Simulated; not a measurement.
**Single-point calculation of GaAs**

- system: GaAs (R3m, 2 atoms in the cell)
- method: DFT PBEsol, scalar-relativistic, plane waves, PAW, PAW set soft_1, no spin polarisation

The structure derives from an entry of the Crystallography Open Database. Figures and captions count atoms from 1; the log counts them from 0 in places.

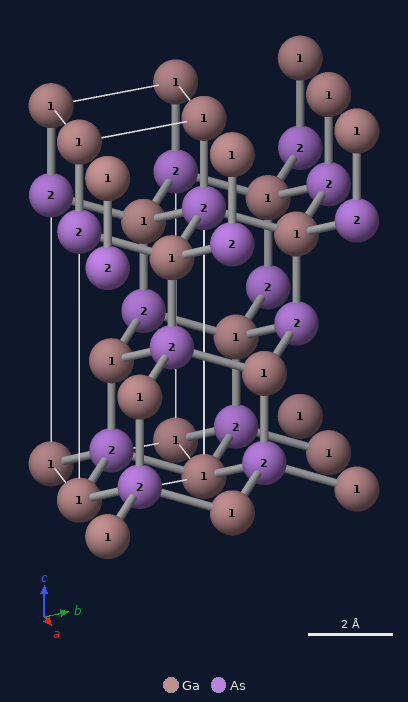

Fig. 1: The input geometry (ball-and-stick view of the cell 3 times as large as that of the calculation, set on its symmetry axes, repeated 2 × 2 × 1, seen slightly off an axis; atoms are numbered from 1 in the order of the input).

## Input
```yaml
crystal:
  lattice:
    - [0.0, 2.7420309967, 2.7420309967]
    - [2.7420309967, 0.0, 2.7420309967]
    - [2.6009078014, 2.6009078014, 0.1411231953]
  atoms:
    - { symbol: Ga, position: [0.0, 0.0, 0.0] }
    - { symbol: As, position: [0.75, 0.75, 0.75] }
basis:
  ecutwfc: 420
kpoints:
  mp_grid: { grid: [12, 12, 12] }
hamiltonian:
  xc: pbesol
  pseudopotentials: { kind: paw, paw: { folder: soft_1 } }
scf:
  occupations: { method: gaussian, width: 0.05 }
output:
  forces: true
  stress: true
  eigenvalues: true
  write_density: true
  write_potential: true
  elf: true
  volumetric_format: npy
```

Launch command:
```bash
dft run input.yaml --threads 1 --pin off --max-ram 2048MiB --backend cpu --events-out ev --progress --plain --runs-dir out
```

## Output
```
Warning: [file] the record states the generating functional pbe (its physics header spells it `PBE`), which answers neither for hamiltonian.xc's functional nor for the pbesol family's — results may be inconsistent (PPs are generated against a specific XC)
Warning: [file] the record states the generating functional pbe (its physics header spells it `PBE`), which answers neither for hamiltonian.xc's functional nor for the pbesol family's — results may be inconsistent (PPs are generated against a specific XC)
Engine: dft, x86_64-unknown-linux-gnu
Pseudopotentials: kind: paw
Pseudopotential: Ga, paw, valence charge 13, recommended cutoff 420 eV (normal), [file]
Pseudopotential: As, paw, valence charge 15, recommended cutoff 420 eV (normal), [file]
Functional definition: PBEsol
  exchange = pbesol_x
  correlation = pbesol_c
Crystal: 2 atoms, lattice volume = 38.050 Å³
Basis set: ecut = 420 eV, 729 PW (Γ), exchange–correlation on 54×54×50 points (8 copies of the dense FFT grid, shifted against one another)
Bands: 18, of which v1, the nominal top of the filled ones, is band 14 counted from 1 (13 counted from 0)
Symmetry: 6 space group operations
Space group: R3m (ITA 160), of the structure as read, at distance tolerance 3.4e-5 Å
k-points: 189 of 1728 (time reversal used)
Non-local potential: Ga, projectors of the file, l = 0: 2, l = 1: 2, l = 2: 3, l = 3: 1
Non-local potential: As, projectors of the file, l = 0: 2, l = 1: 2, l = 2: 3, l = 3: 1
PAW form: soft (Blöchl's): semilocal exchange-correlation on the pseudo side does not see the compensation charge
PAW frozen core: Ga, regenerated for the run's functional, and the local potential with it (the file was generated under x = pbe(κ = 0.804, μ = 0.2195149727645171), c = pbe(β = 0.06672455060314922))
PAW frozen core: As, regenerated for the run's functional, and the local potential with it (the file was generated under x = pbe(κ = 0.804, μ = 0.2195149727645171), c = pbe(β = 0.06672455060314922))
PAW one-centre angular grid: Ga, 590 points (default); XC on 64 Gauss nodes
PAW one-centre angular grid: As, 590 points (default); XC on 64 Gauss nodes
Initial density: superposition of atomic densities (chi_scale 0.1, normalization cell, long waves kept (reshape's long-wave potential 0.00 eV rms))
Initial wavefunctions: pseudopotential atomic-orbital guess
Functional: x = pbesol(κ = 0.804, μ = 0.12345679012345678), c = pbesol(β = 0.046)
SCF iter   1: F=—  HF=-8556.503284 eV  |F-HF|=—  |Δ(HF+E_count)|=         —  Δρ=4.83e-2  dr2=5.52e-1  ethr=3.10e-3  ⟨swp⟩=5.7  Hψ=16515  notcnv=0
preconditioner: auto → none  [insulator: Δε(μ)=0.851 eV  Ē_g=16.541 eV  σ=0.050 eV  W_gap=1.00  n_scr=14 (ndim 8)  ℏωp=25.5 eV  f_vac=0.000  D(μ)=0.00/eV (n_scr^D=0)  ε∞_Penn≈3.4]
SCF iter   2: F=—  HF=-8556.391760 eV  |F-HF|=—  |Δ(HF+E_count)|=   1.12e-1  Δρ=2.12e-2  dr2=9.34e-2  ethr=1.97e-3  ⟨swp⟩=2.0  Hψ=5670  notcnv=0
SCF iter   3: F=—  HF=-8556.378219 eV  |F-HF|=—  |Δ(HF+E_count)|=   1.35e-2  Δρ=3.54e-3  dr2=1.92e-3  ethr=3.34e-4  ⟨swp⟩=3.5  Hψ=6964  notcnv=0
SCF iter   4: F=—  HF=-8556.377045 eV  |F-HF|=—  |Δ(HF+E_count)|=   1.17e-3  Δρ=6.81e-4  dr2=1.14e-4  ethr=6.85e-6  ⟨swp⟩=2.0  Hψ=6652  notcnv=0
SCF iter   5: F=—  HF=-8556.377030 eV  |F-HF|=—  |Δ(HF+E_count)|=   1.52e-5  Δρ=3.21e-4  dr2=1.72e-5  ethr=4.07e-7  ⟨swp⟩=2.0  Hψ=5103  notcnv=0
SCF iter   6: F=—  HF=-8556.377032 eV  |F-HF|=—  |Δ(HF+E_count)|=   2.46e-6  Δρ=7.75e-5  dr2=1.54e-6  ethr=6.13e-8  ⟨swp⟩=2.0  Hψ=6048  notcnv=0
SCF iter   7: F=-8556.377032 eV  HF=-8556.377032 eV  |F-HF|=1.50e-9  |Δ(HF+E_count)|=   7.03e-8  Δρ=1.81e-5  dr2=5.54e-8  ethr=3.57e-10  ⟨swp⟩=6.8  Hψ=25680  notcnv=0
SCF 1 converged in 7 iterations: F = -8556.377032 eV  dr2 = 5.54e-8
  greatest PAW one-centre occupation: 0.999 electrons in one spin orbital (limit 2), on the As atom at site 1 (counted from 0), in its partial waves of l = 2
SCF converged after 7 iterations
Free energy (F): -8556.377032 eV
Harris-Foulkes:  -8556.377032 eV  (|F-HF|=1.50e-9)
Internal energy: -8556.377032 eV  (E = F + TS)
E sigma→0 (E₀):  -8556.377032 eV
Fermi energy:    10.734833 eV
--- Per-component energies (eV) ---
  E_band       = -265.414174
  E_kinetic    = 215.605331
  E_local      = -3412.528536  (includes V_loc(G=0)·N_el)
  E_nonlocal   = -483.659686
  E_hartree    = 2034.389422
  E_xc         = -135.917972
  E_vxc        = -133.809475  (∫ρ·V_xc dr)
  E_paw        = -3922.904443  (= ΣΔE_a)
  E_vpaw       = -519.794283  (= ΣTr[D̂ρ^β])
  E_aug_tail   = -0.000256  (compensation charges beyond the density's cutoff)
  E_ewald      = -2853.190302
  E_core_change = 1.829409  (= ΣΔE_core)
  E_smearing   = -0.000000  (= −TS)
  E_closure    = 0.000000  (closes the sum)
  Σ components = -8556.377032   (vs F -8556.377032, Δ=0.00e0)
--- Forces (eV/Å), atoms counted from 1 ---
  atom   1  Ga    -1.00246934    -1.00246934     1.00246934
  atom   2  As     1.00251962     1.00251962    -1.00251962
  max |Σ_I F_I| component: 5.03e-5 eV/Å
--- Stress (GPa, compression-positive) ---
       19.310762       7.839673      -7.839673
        7.839673      19.310762      -7.839673
       -7.839673      -7.839673      19.310762
  P = ⅓ Tr σ = 19.3108 GPa (193.108 kbar)
--- Band table (eV; the first three rows and the last of 189) ---
  k-point 0: bands = ["-25.1586", "-25.1505", "-25.1505", "-25.1348", "-25.1348", "-4.9684", "-4.9098", "-4.9098", "-4.7853", "-4.7853", "-3.8368", "10.2013", "10.2013", "10.4520", "11.8177", "13.5908", "13.5908", "15.2880"]
  k-point 1: bands = ["-25.1586", "-25.1503", "-25.1503", "-25.1348", "-25.1348", "-4.9860", "-4.9051", "-4.9051", "-4.7865", "-4.7865", "-3.7149", "9.4682", "9.9888", "9.9888", "12.2060", "13.8880", "13.8880", "15.2561"]
  k-point 2: bands = ["-25.1587", "-25.1499", "-25.1499", "-25.1346", "-25.1346", "-5.0262", "-4.8929", "-4.8929", "-4.7891", "-4.7891", "-3.3635", "7.8060", "9.5372", "9.5372", "12.1053", "14.4909", "14.4909", "15.9590"]
  k-point 188: bands = ["-25.1577", "-25.1494", "-25.1478", "-25.1353", "-25.1333", "-5.1111", "-4.8748", "-4.8527", "-4.7995", "-4.7816", "-0.9148", "3.0020", "5.9568", "7.1654", "14.8090", "15.3629", "16.3869", "17.4533"]
```

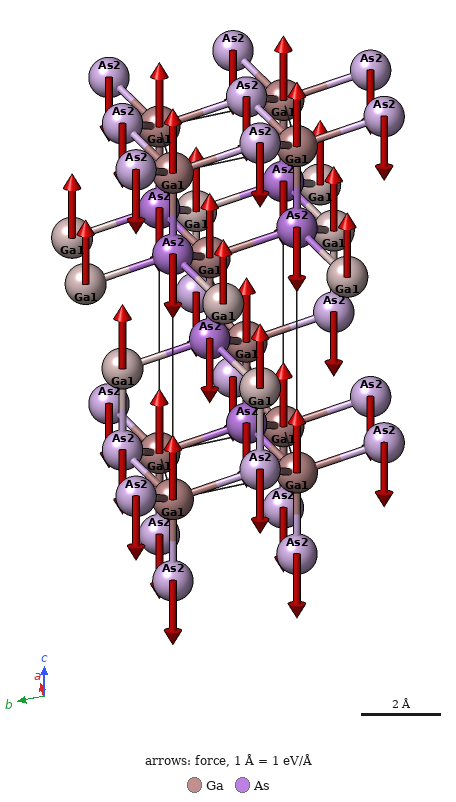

Fig. 2: Forces on the atoms as red arrows (ball-and-stick view of the cell 3 times as large as that of the calculation, set on its symmetry axes, seen at an oblique angle; neighbours outside the cell are drawn fainter; atoms are numbered from 1 in the order of the input). The largest act on As2 (1.74 eV/Å); Ga1 (1.74 eV/Å). The geometry is not a stationary point of this energy.

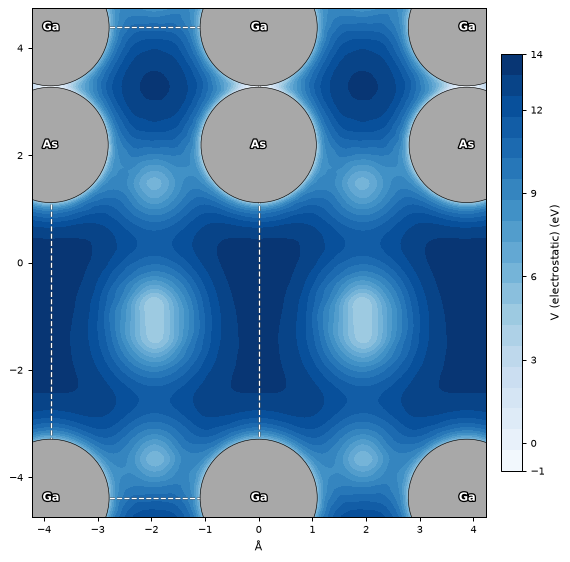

Fig. 3: Electrostatic potential (local pseudopotential plus Hartree) felt by an electron on the (100) plane of the conventional cell. Grey discs, where drawn, cover atomic cores. Outside the cores the potential energy rises away from the atoms and is highest about 2.3 Å from the nearest atoms; outside the discs it spans about 14 eV, and its zero is arbitrary. The fields are those of the smooth PAW valence density.

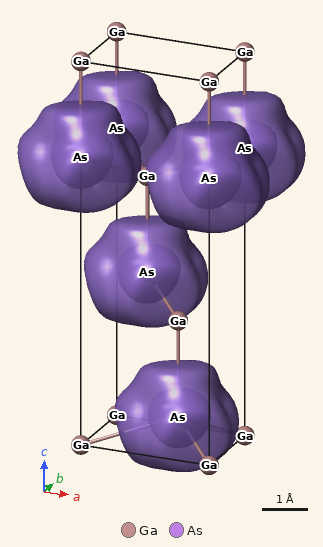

Fig. 4: Isosurface of the electron localisation function at 0.55 (purple), seen slightly off an axis. Core shells and regions of very low density are left out. Sticks mark near contacts. The outline is the cell set on symmetry axes. Profiles from the grid: Ga–As (2.19 Å): the ELF peaks at about 0.75 between the atoms, which marks a covalent bond. Ga–As (2.35 Å): the ELF peaks at about 0.80 between the atoms, which marks a covalent bond.

## Summary

| quantity | value |
| --- | --- |
| outcome | converged |
| space group (tolerance 0.01 Å) | R3m (160) |
| electrons treated | 28 |
| free energy | −8556.3770 eV |
| Fermi energy | 10.735 eV |
| gap on the k-point mesh | 0.57 eV |
| pressure | 19.31 GPa |
| largest force (length of the vector) | 1.736 eV/Å |
| hardware | 1 thread of AMD EPYC (Zen 3), 32 GiB of memory available, shared host |
| wall time | 11 s |
| peak memory | 0.47 GiB |

## Notes

The program warns: the PAW datasets were made with another functional. The cell is under a pressure of 19.3 GPa at this level, so it is not at its equilibrium volume.
